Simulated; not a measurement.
# Single-point calculation, with input and output: CH$_{3}$Cl$_{2}$ISi

The run: single-point calculation of CH$_{3}$Cl$_{2}$ISi. Method and program: RKS B97M-V/def2-SVP.

Some settings of this run were made unusual or wrong on purpose. The geometry comes from this level: PBE0-D4/def2-TZVP. Figures and captions count atoms from 1; the log counts them from 0 in places.

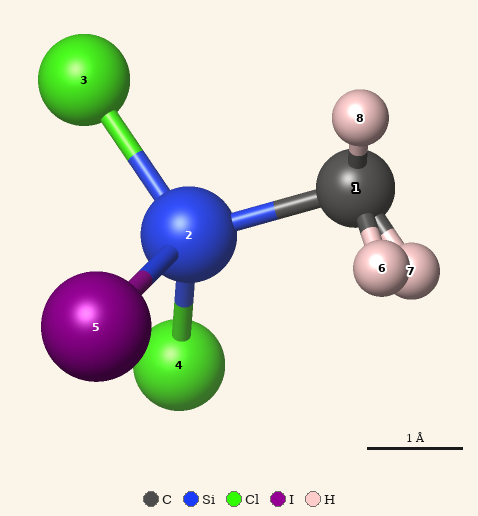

*The input geometry (ball-and-stick view, seen at a tilt; atoms are numbered from 1 in the order of the input).*

Bond lengths as drawn: Cl–Si 2.04 Å, C–H 1.06 to 1.09 Å, C–Si 1.85 Å, H–H 0.43 Å and I–Si 2.43 Å.

### Input
```yaml
crystal:
  periodic: [false, false, false]
  atoms:
    - {symbol: C, position_ang: [-0.718139, -0.305228, 0.714271]}
    - {symbol: Si, position_ang: [0.547132, 0.143342, -0.551483]}
    - {symbol: Cl, position_ang: [2.286929, -0.865825, -0.195867]}
    - {symbol: Cl, position_ang: [-0.110802, -0.369306, -2.415932]}
    - {symbol: I, position_ang: [1.003696, 2.529360, -0.510830]}
    - {symbol: H, position_ang: [-1.348829, 0.529587, 0.566067]}
    - {symbol: H, position_ang: [-1.648829, 0.229587, 0.516067]}
    - {symbol: H, position_ang: [-0.359654, -0.038800, 1.710238]}
basis:
  gaussian: {orbitals: def2-SVP}
hamiltonian: {xc: {name: B97M-V}, pseudopotentials: {relativity: none}}
output: {forces: true}
```

Run on 4 threads of INTEL XEON PLATINUM @ 2.30GHz, 23 GiB of memory available, shared host.

Run as:
```bash
dft run in.yaml --threads 4 --pin off --events-out ev --progress --plain --max-ram 10444MiB
```

### What the program printed
```
Functional definition: B97M-V
  name "B97M-V"
  cite "Mardirossian & Head-Gordon, J. Chem. Phys. 142, 074111 (2015) doi:10.1063/1.4907719"
  cite "Becke, J. Chem. Phys. 107, 8554 (1997) doi:10.1063/1.475007"
  cite "Vydrov & Van Voorhis, J. Chem. Phys. 133, 244103 (2010) doi:10.1063/1.3521275"
  # Of w^i u^j: cxij and so on, Table III.
  parameter cx00 = 1.000
  parameter cx01 = 1.308
  parameter cx02 = 1.901
  parameter cx10 = 0.416
  parameter cx11 = 3.070
  parameter css00 = 1.000
  parameter css02 = -1.855
  parameter css10 = -5.668
  parameter css32 = -20.497
  parameter css42 = -20.364
  parameter cos00 = 1.000
  parameter cos01 = 1.573
  parameter cos03 = -6.298
  parameter cos10 = 2.535
  parameter cos32 = -6.427
  parameter b = 6.0
  parameter c = 0.01
  gx(w, u) = cx00 + cx01*u + cx02*u^2 + (cx10 + cx11*u)*w
  gss(w, u) = css00 + css02*u^2 + css10*w + (css32*w^3 + css42*w^4)*u^2
  gos(w, u) = cos00 + cos01*u + cos03*u^3 + cos10*w + cos32*w^3*u^2
  exchange = spin_sum(e_x_unif_s*gx(b97_w, b97_u_x))
  correlation = spin_sum(e_c_pw_mod_same_spin*gss(b97_w, b97_u_same))
      + integral(e_c_pw_mod_opposite_spin*gos(b97_w_opposite, b97_u_opposite)) + vv10(b, c)
1234 factors; their error is unknown
mean field evaluation 1: about -42079.2739 eV, gradient 4.1e1 eV
mean field evaluation 2: about -42071.6606 eV, gradient 6.0e1 eV
mean field evaluation 4: about -42083.6119 eV, gradient 2.4e0 eV
mean field evaluation 8: about -42083.5657 eV, gradient 1.5e-1 eV
mean field evaluation 16: about -42083.5658 eV, gradient 5.0e-5 eV
mean field -42083.56577299 eV, -1546.5425168919 hartree, gradient 5.0e-5 eV, S^2 0.000000; 0 other end points of the search recorded, 0 dependent functions left out
the calculation of the forces begins
reference -42083.56581637 eV, -1546.5425184861 hartree; 41, 41 occupied and 68, 68 virtual orbitals, 1234 factors
Total energy: -42083.56581637 eV, -1546.5425184861 hartree
Atom 0 at    -0.718139    -0.305228     0.714271 Å, force     4.472844    -3.640217     0.256897 eV/Å
Atom 1 at     0.547132     0.143342    -0.551483 Å, force    -0.465791    -0.439785     0.257285 eV/Å
Atom 2 at     2.286929    -0.865825    -0.195867 Å, force     0.020112    -0.076311     0.178067 eV/Å
Atom 3 at    -0.110802    -0.369306    -2.415932 Å, force    -0.100280     0.032921    -0.281406 eV/Å
Atom 4 at     1.003696     2.529360    -0.510830 Å, force     0.186301     0.459643    -0.135034 eV/Å
Atom 5 at    -1.348829     0.529587     0.566067 Å, force    30.807729    36.534664     5.055717 eV/Å
Atom 6 at    -1.648829     0.229587     0.516067 Å, force   -34.470520   -32.794481    -5.520862 eV/Å
Atom 7 at    -0.359654    -0.038800     1.710238 Å, force    -0.450395    -0.076433     0.189337 eV/Å
Dipole moment:    -0.363993     0.307154     0.304472 e Å
```

### Outcome

| quantity | value |
| --- | --- |
| outcome | converged |
| total energy | −42083.5658 eV |
| SCF solution under orbital rotations | stable |
| largest force (length of the vector) | 48.057 eV/Å |
| dipole moment | 2.72 D |
| wall time | 2.3 s (CPU time 8.2 s) |
| peak memory | 0.46 GiB |

This input holds a deliberate fault: two atoms are placed far too close. The program still converged, but the numbers can't be taken as results for the intended system.

Hardware used: 4 threads of Intel Xeon Platinum 8581C. The machine was shared with other jobs. The program was a development build.
